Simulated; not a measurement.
# B₂H (quartet): correlated methods under varied settings at a displaced geometry (v1)

Aim: run B₂H (quartet) at one geometry under a spread of methods and options, and see what each costs and gives.

Program: an electronic-structure code, Gaussian basis. Level of theory: the settings change from run to run. These are calculated values, not measurements.

22 further runs of the same task are left out: 4 for a known fault of the program, 5 that didn't finish, 13 set aside as unsound or not needed.

**1. What is computed**

The geometry is a PBE0/def2-TZVP stationary point (not a proven minimum) with its atoms shifted at random (size 0.040 Å).

3 atoms, charge 0, spin multiplicity 4.

Atoms are counted from 1 here; the program's logs count them from 0.

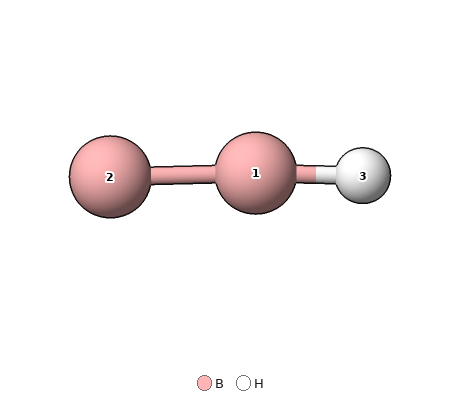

The structure; boron pink, hydrogen white; atoms are numbered from 1 in the order of the file.

**2. HF/aug-cc-pVDZ**

Input file in.yaml:

```yaml
crystal:
  periodic: [false, false, false]
  atoms:
    - {symbol: B, position_ang: [-0.015433, -0.009008, 0.135700]}
    - {symbol: B, position_ang: [-0.016266, -0.025151, -1.395880]}
    - {symbol: H, position_ang: [0.031698, 0.034159, 1.260180]}
basis:
  gaussian: {orbitals: aug-cc-pVDZ}
magnetization: {spin_polarized: false, initial_magnetization: 3}
hamiltonian: {xc: hf}
output: {orbitals: {seedname: orbitals}}
```

Command:

```sh
$ dft run in.yaml --threads 1 --pin off --events-out ev --progress --plain --max-ram 2393MiB
```

Standard output:

```text
Functional definition: HF
  name "HF"
  cite "Fock, Z. Phys. 61, 126 (1930) doi:10.1007/BF01340294"
  parent pbe
  exchange = exact_x
  correlation = 0
634 factors; their error is unknown
mean field evaluation 1: about -1353.3958 eV, gradient 1.1e1 eV
mean field evaluation 2: about -1354.6764 eV, gradient 4.1e0 eV
mean field evaluation 4: about -1354.9523 eV, gradient 9.6e-1 eV
mean field evaluation 8: about -1354.9666 eV, gradient 6.7e-2 eV
mean field evaluation 16: about -1355.0056 eV, gradient 2.2e-5 eV
mean field -1355.00557944 eV, -49.7955365887 hartree, gradient 2.2e-5 eV, S^2 3.750000; 0 other end points of the search recorded, 0 dependent functions left out
reference -1355.00557944 eV, -49.7955365887 hartree; 7, 4 occupied and 48, 51 virtual orbitals, 634 factors
Total energy: -1355.00557944 eV, -49.7955365887 hartree
```

Wall time 0.12 s (1 thread of Intel Xeon 6975P-C, shared host).

**3. NEVPT4(SD)(5,5)/cc-pVDZ**

in.yaml, as its differences from that of step 2:

```diff
@@ -7,5 +7,5 @@
 basis:
-  gaussian: {orbitals: aug-cc-pVDZ}
+  gaussian: {orbitals: cc-pVDZ}
 magnetization: {spin_polarized: false, initial_magnetization: 3}
-hamiltonian: {xc: hf}
-output: {orbitals: {seedname: orbitals}}
+correlation: {method: fic_nevpt4_sd, electrons: outside_noble_gas, active_space: {window: {electrons: 5, orbitals: 5}}}
+accuracy: high
```

The command is unchanged.

Standard output, cut to the lines that bear on the results:

```text
Functional definition: HF
  name "HF"
  cite "Fock, Z. Phys. 61, 126 (1930) doi:10.1007/BF01340294"
  parent pbe
[...]
631 factors; integrals over basis functions are off by at most 2.6e-9 eV
[...]
mean field -1354.97726699 eV, -49.7944961251 hartree, gradient 1.6e-8 eV, S^2 3.750000; 0 other end points of the search recorded, 0 dependent functions left out
reference -1354.97726699 eV, -49.7944961251 hartree; 7, 4 occupied and 26, 29 virtual orbitals, 631 factors
state -1355.32284042 eV, -49.8071957148 hartree
state -1355.32284042 eV, -49.8071957148 hartree; corrected -1358.39796155 eV, -49.9202043318 hartree
state -1355.20460110 eV, -49.8028504997 hartree
state -1355.20460110 eV, -49.8028504997 hartree; corrected -1358.42241096 eV, -49.9211028309 hartree
state -1355.20460110 eV, -49.8028504997 hartree; corrected -1358.42241096 eV, -49.9211028309 hartree
WARN: the results are in doubt because another end's mean lies 0.118 eV lower, and its corrected mean 0.024 eV higher
Total energy: -1358.42241096 eV, -49.9211028309 hartree
In doubt: another end's mean lies 0.118 eV lower, and its corrected mean 0.024 eV higher
```

Run time: 0.99 s. Hardware: 1 thread of Intel Xeon 6975P-C, shared host.

From the report: 17 determinants; active occupations 1.99, 1.00, 1.00, 1.00, 0.01. The program marks this result as in doubt; its last lines say why.

**4. CCSD on ROHF/6-31++G****

Input file in.yaml:

```yaml
crystal:
  periodic: [false, false, false]
  atoms:
    - {symbol: B, position_ang: [-0.015433, -0.009008, 0.135700]}
    - {symbol: B, position_ang: [-0.016266, -0.025151, -1.395880]}
    - {symbol: H, position_ang: [0.031698, 0.034159, 1.260180]}
basis:
  gaussian: {orbitals: "6-31++G**"}
magnetization: {spin_polarized: false, initial_magnetization: 3}
correlation: {method: ccsd, electrons: all}
scf: {omitted_lower_state_checks: [cluster_reference]}
```

Launched as before.

Standard output, cut to the lines that bear on the results:

```text
Functional definition: HF
  name "HF"
  cite "Fock, Z. Phys. 61, 126 (1930) doi:10.1007/BF01340294"
  parent pbe
[...]
387 factors; integrals over basis functions are off by at most 9.8e-4 eV
[...]
mean field -1354.92782516 eV, -49.7926791717 hartree, gradient 1.1e-6 eV, S^2 3.750000; 0 other end points of the search recorded, 0 dependent functions left out
reference -1354.92782516 eV, -49.7926791717 hartree; 7, 4 occupied and 37, 40 virtual orbitals, 387 factors
second order -3.10355389 eV of doubles, -0.02303235 eV of singles
cycle   1  -3.57178130 eV  change   -4.4e-1 eV  update   5.5e-2
[...]
cycle   9  -3.76512517 eV  change    8.0e-6 eV  update   1.1e-5
Total energy: -1358.69295033 eV, -49.9310449695 hartree
Checks for a lower state left out: cluster_reference
```

Wall time 0.48 s (1 thread of Intel Xeon 6975P-C, shared host).

From the report: correlation -3.7651 eV; T1 0.019; largest double amplitude 0.05.

**5. CCSD on UHF/def2-SVPD**

Input file in.yaml:

```yaml
crystal:
  periodic: [false, false, false]
  atoms:
    - {symbol: B, position_ang: [-0.015433, -0.009008, 0.135700]}
    - {symbol: B, position_ang: [-0.016266, -0.025151, -1.395880]}
    - {symbol: H, position_ang: [0.031698, 0.034159, 1.260180]}
basis:
  gaussian: {orbitals: def2-SVPD}
magnetization: {spin_polarized: true, initial_magnetization: 3}
correlation: {method: ccsd, electrons: valence, diis_vectors: 4}
output: {forces: true}
```

The command is unchanged.

Standard output, cut to the lines that bear on the results:

```text
Functional definition: HF
  name "HF"
  cite "Fock, Z. Phys. 61, 126 (1930) doi:10.1007/BF01340294"
  parent pbe
[...]
479 factors; integrals over basis functions are off by at most 1.2e-3 eV
[...]
mean field -1353.80278965 eV, -49.7513348793 hartree, gradient 2.4e-6 eV, S^2 3.754475; 0 other end points of the search recorded, 0 dependent functions left out
2 core orbitals not correlated: weight in the atoms' cores, before any rotation towards them, 1.000 or more for the frozen orbitals, at most 0.000 for the correlated occupied ones
reference -1353.80278965 eV, -49.7513348793 hartree; 5, 2 occupied and 41, 44 virtual orbitals, 479 factors
second order -2.86236325 eV of doubles, -0.00000000 eV of singles
cycle   1  -3.34154082 eV  change   -4.8e-1 eV  update   5.6e-2
[...]
cycle  13  -3.54227334 eV  change    4.0e-7 eV  update   5.0e-7
[...]
Total energy: -1357.34506299 eV, -49.8815110234 hartree
Atom 0 at    -0.015433    -0.009008     0.135700 Å, force     0.022812    -0.000715    -1.579599 eV/Å
Atom 1 at    -0.016266    -0.025151    -1.395880 Å, force    -0.043887    -0.033036    -0.343338 eV/Å
Atom 2 at     0.031698     0.034159     1.260180 Å, force     0.021076     0.033751     1.922937 eV/Å
Dipole moment:     0.001474     0.002418     0.140142 e Å
```

It took 1.8 s on 1 thread of Intel Xeon 6975P-C, shared host.

From the report: ⟨S²⟩ of the determinant 3.754 (pure quartet: 3.75); correlation -3.5423 eV; T1 0.021; largest double amplitude 0.07.

**6. CASSCF(3,5)/6-31G**

Input file in.yaml:

```yaml
crystal:
  periodic: [false, false, false]
  atoms:
    - {symbol: B, position_ang: [-0.015433, -0.009008, 0.135700]}
    - {symbol: B, position_ang: [-0.016266, -0.025151, -1.395880]}
    - {symbol: H, position_ang: [0.031698, 0.034159, 1.260180]}
basis:
  gaussian: {orbitals: 6-31G}
magnetization: {spin_polarized: false, initial_magnetization: 3}
hamiltonian: {pseudopotentials: {relativity: none}}
correlation: {active_space: {window: {electrons: 3, orbitals: 5}, states: [{multiplicity: 4, weights: [1, 1, 1, 0.5]}]}}
scf: {lower_state_search: full}
output: {forces: true}
```

Launched as before.

Standard output, cut to the lines that bear on the results:

```text
Functional definition: HF
  name "HF"
  cite "Fock, Z. Phys. 61, 126 (1930) doi:10.1007/BF01340294"
  parent pbe
[...]
436 factors; integrals over basis functions are off by at most 1.5e-7 eV
[...]
mean field -1354.48360596 eV, -49.7763544172 hartree, gradient 2.5e-6 eV, S^2 3.750000; 5 other end points of the search recorded, 0 dependent functions left out
reference -1354.48360596 eV, -49.7763544172 hartree; 7, 4 occupied and 13, 16 virtual orbitals, 436 factors
state -1354.73383533 eV, -49.7855501769 hartree
state -1350.54817022 eV, -49.6317298213 hartree
state -1350.54807181 eV, -49.6317262048 hartree
state -1350.38554858 eV, -49.6257535862 hartree
[...]
Total energy: -1351.72081476 eV, -49.6748237132 hartree
Atom 0 at    -0.015433    -0.009008     0.135700 Å, force    -0.067229    -0.007337     3.727022 eV/Å
Atom 1 at    -0.016266    -0.025151    -1.395880 Å, force     0.004296    -0.047983    -5.000527 eV/Å
Atom 2 at     0.031698     0.034159     1.260180 Å, force     0.062933     0.055320     1.273505 eV/Å
Dipole moment:     0.002123     0.001966     0.052737 e Å
```

It took 0.27 s on 1 thread of Intel Xeon 6975P-C, shared host.

From the report: 10 determinants; active occupations (of the averaged states) 1.00, 0.64, 0.63, 0.37, 0.36.

**7. CCSD on ROHF/aug-cc-pVDZ**

Input file in.yaml:

```yaml
crystal:
  periodic: [false, false, false]
  atoms:
    - {symbol: B, position_ang: [-0.015433, -0.009008, 0.135700]}
    - {symbol: B, position_ang: [-0.016266, -0.025151, -1.395880]}
    - {symbol: H, position_ang: [0.031698, 0.034159, 1.260180]}
basis:
  gaussian: {orbitals: aug-cc-pVDZ}
magnetization: {spin_polarized: false, initial_magnetization: 3}
correlation: {method: ccsd, electrons: outside_noble_gas}
output: {forces: true}
```

Same command.

Standard output, cut to the lines that bear on the results:

```text
Functional definition: HF
  name "HF"
  cite "Fock, Z. Phys. 61, 126 (1930) doi:10.1007/BF01340294"
  parent pbe
[...]
543 factors; integrals over basis functions are off by at most 1.3e-3 eV
[...]
mean field -1355.00558786 eV, -49.7955368982 hartree, gradient 2.0e-6 eV, S^2 3.750000; 0 other end points of the search recorded, 0 dependent functions left out
2 core orbitals not correlated: weight in the atoms' cores, before any rotation towards them, 1.000 or more for the frozen orbitals, at most 0.000 for the correlated occupied ones
reference -1355.00558786 eV, -49.7955368982 hartree; 5, 2 occupied and 48, 51 virtual orbitals, 543 factors
second order -2.82552464 eV of doubles, -0.02184133 eV of singles
cycle   1  -3.33595239 eV  change   -4.9e-1 eV  update   5.7e-2
[...]
cycle  12  -3.53816181 eV  change   -2.5e-7 eV  update   6.1e-7
[...]
Total energy: -1358.54374968 eV, -49.9255619466 hartree
Atom 0 at    -0.015433    -0.009008     0.135700 Å, force     0.021693     0.000781    -1.358624 eV/Å
Atom 1 at    -0.016266    -0.025151    -1.395880 Å, force    -0.043117    -0.034560    -0.544053 eV/Å
Atom 2 at     0.031698     0.034159     1.260180 Å, force     0.021424     0.033779     1.902677 eV/Å
Dipole moment:     0.001912     0.002686     0.137458 e Å
```

Wall time 2.7 s (1 thread of Intel Xeon 6975P-C, shared host).

From the report: correlation -3.5382 eV; T1 0.023; largest double amplitude 0.05.

**8. BCCD(T)/6-31G**

in.yaml, as its differences from that of step 7:

```diff
@@ -7,5 +7,5 @@
 basis:
-  gaussian: {orbitals: aug-cc-pVDZ}
+  gaussian: {orbitals: 6-31G, fitting: {mean_field: def2-universal-jkfit}}
 magnetization: {spin_polarized: false, initial_magnetization: 3}
-correlation: {method: ccsd, electrons: outside_noble_gas}
-output: {forces: true}
+hamiltonian: {xc: {name: B3LYP}}
+correlation: {method: bccd_t, electrons: outside_noble_gas}
```

Launched as before.

Standard output, cut to the lines that bear on the results:

```text
Functional definition: B3LYP
  name "B3LYP"
  cite "Stephens, Devlin, Chabalowski & Frisch, J. Phys. Chem. 98, 11623 (1994) doi:10.1021/j100096a001"
  cite "Becke, Phys. Rev. A 38, 3098 (1988) doi:10.1103/PhysRevA.38.3098"
  cite "Lee, Yang & Parr, Phys. Rev. B 37, 785 (1988) doi:10.1103/PhysRevB.37.785"
  cite "Vosko, Wilk & Nusair, Can. J. Phys. 58, 1200 (1980) doi:10.1139/p80-159"
[...]
168 factors; integrals over basis functions are off by at most 2.7e-2 eV
[...]
mean field -1362.91472268 eV, -50.0861922415 hartree, gradient 3.1e-7 eV, S^2 3.750000; 0 other end points of the search recorded, 0 dependent functions left out
2 core orbitals not correlated: weight in the atoms' cores, before any rotation towards them, 1.000 or more for the frozen orbitals, at most 0.000 for the correlated occupied ones
reference -1354.31111538 eV, -49.7700155051 hartree; 5, 2 occupied and 13, 16 virtual orbitals, 168 factors
second order -1.84245564 eV of doubles, -0.11308874 eV of singles
cycle   1  -2.29279076 eV  change   -3.4e-1 eV  update   4.9e-2
[...]
cycle  10  -2.44301871 eV  change   -1.1e-6 eV  update   2.6e-6
perturbative correction -0.05485937 eV, -0.0020160446 hartree
Total energy: -1356.80899345 eV, -49.8618108311 hartree
```

Run time: 0.36 s. Hardware: 1 thread of Intel Xeon 6975P-C, shared host.

From the report: correlation -2.4979 eV; largest double amplitude 0.10.

**9. CCSDT(Q)/B on ROHF/6-31G**

Input file in.yaml:

```yaml
crystal:
  periodic: [false, false, false]
  atoms:
    - {symbol: B, position_ang: [-0.015433, -0.009008, 0.135700]}
    - {symbol: B, position_ang: [-0.016266, -0.025151, -1.395880]}
    - {symbol: H, position_ang: [0.031698, 0.034159, 1.260180]}
basis:
  gaussian: {orbitals: 6-31G}
magnetization: {spin_polarized: false, initial_magnetization: 3}
correlation: {method: ccsdt_q_b, electrons: outside_noble_gas}
accuracy: high
```

Same command.

Standard output, cut to the lines that bear on the results:

```text
Functional definition: HF
  name "HF"
  cite "Fock, Z. Phys. 61, 126 (1930) doi:10.1007/BF01340294"
  parent pbe
[...]
452 factors; integrals over basis functions are off by at most 3.7e-9 eV
[...]
mean field -1354.48360599 eV, -49.7763544183 hartree, gradient 1.3e-8 eV, S^2 3.750000; 0 other end points of the search recorded, 0 dependent functions left out
2 core orbitals not correlated: weight in the atoms' cores, before any rotation towards them, 1.000 or more for the frozen orbitals, at most 0.000 for the correlated occupied ones
reference -1354.48360599 eV, -49.7763544183 hartree; 5, 2 occupied and 13, 16 virtual orbitals, 452 factors
second order -1.73286991 eV of doubles, -0.02088152 eV of singles
cycle   1  -2.11479607 eV  change   -3.6e-1 eV  update   5.7e-2
[...]
cycle  23  -2.37627797 eV  change   6.9e-11 eV  update  5.0e-10
perturbative correction -0.00420351 eV, -0.0001544760 hartree
Total energy: -1356.86408747 eV, -49.8638354990 hartree
```

Wall time 1.4 s (1 thread of Intel Xeon 6975P-C, shared host).

From the report: correlation -2.3805 eV; T1 0.022; largest double amplitude 0.10.

**10. BCCD(T) on ROHF/def2-SVPD**

in.yaml, as its differences from that of step 9:

```diff
@@ -7,5 +7,6 @@
 basis:
-  gaussian: {orbitals: 6-31G}
+  gaussian: {orbitals: def2-SVPD}
 magnetization: {spin_polarized: false, initial_magnetization: 3}
-correlation: {method: ccsdt_q_b, electrons: outside_noble_gas}
-accuracy: high
+correlation: {method: bccd_t, electrons: outside_noble_gas}
+scf: {lower_state_search: full}
+output: {forces: true}
```

Launched as before.

Standard output, cut to the lines that bear on the results:

```text
Functional definition: HF
  name "HF"
  cite "Fock, Z. Phys. 61, 126 (1930) doi:10.1007/BF01340294"
  parent pbe
[...]
479 factors; integrals over basis functions are off by at most 1.2e-3 eV
[...]
mean field -1353.76484427 eV, -49.7499404123 hartree, gradient 2.9e-6 eV, S^2 3.750000; 5 other end points of the search recorded, 0 dependent functions left out
[...]
2 core orbitals not correlated: weight in the atoms' cores, before any rotation towards them, 1.000 or more for the frozen orbitals, at most 0.000 for the correlated occupied ones
reference -1353.76484427 eV, -49.7499404123 hartree; 5, 2 occupied and 41, 44 virtual orbitals, 479 factors
second order -2.88236148 eV of doubles, -0.02108502 eV of singles
cycle   1  -3.39490687 eV  change   -4.9e-1 eV  update   5.6e-2
[...]
cycle  12  -3.57510897 eV  change    7.1e-8 eV  update   6.4e-7
perturbative correction -0.12644318 eV, -0.0046467012 hartree
[...]
Total energy: -1357.46639643 eV, -49.8859699449 hartree
Atom 0 at    -0.015433    -0.009008     0.135700 Å, force     0.020014    -0.001426    -1.464321 eV/Å
Atom 1 at    -0.016266    -0.025151    -1.395880 Å, force    -0.043282    -0.034107    -0.488661 eV/Å
Atom 2 at     0.031698     0.034159     1.260180 Å, force     0.023268     0.035533     1.952982 eV/Å
Dipole moment:     0.001511     0.002433     0.139198 e Å
```

It took 3.5 s on 1 thread of Intel Xeon 6975P-C, shared host.

From the report: correlation -3.7016 eV; largest double amplitude 0.07.

**11. The runs in one table**

 † marks a result that the program doubts.

| level | correlated | functions | energy (eV) | time |
| --- | --- | --- | --- | --- |
| HF/aug-cc-pVDZ |  | 55 | -1355.0056 | 0.12 s |
| NEVPT4(SD)(5,5)/cc-pVDZ † | outside noble gas | 33 | -1358.4224 | 0.99 s |
| CCSD on ROHF/6-31++G** | all | 44 | -1358.6930 | 0.48 s |
| CCSD on UHF/def2-SVPD | valence | 48 | -1357.3451 | 1.8 s |
| CASSCF(3,5)/6-31G (mean of several states) |  | 20 | -1351.7208 | 0.27 s |
| CCSD on ROHF/aug-cc-pVDZ | outside noble gas | 55 | -1358.5437 | 2.7 s |
| BCCD(T)/6-31G (on B3LYP orbitals) | outside noble gas | 20 | -1356.8090 | 0.36 s |
| CCSDT(Q)/B on ROHF/6-31G | outside noble gas | 20 | -1356.8641 | 1.4 s |
| BCCD(T) on ROHF/def2-SVPD | outside noble gas | 48 | -1357.4664 | 3.5 s |

**12. Summary of results**

| quantity | value |
| --- | --- |
| runs | 9 |
| quickest | HF/aug-cc-pVDZ, 0.12 s |
| slowest | BCCD(T) on ROHF/def2-SVPD, 3.5 s |

In words: Total energies in different bases, with other cores or another treatment of relativity can't be set against each other. BCCD(T) on ROHF/def2-SVPD took 29 times as long as HF/aug-cc-pVDZ; the jobs differ in more than the method.
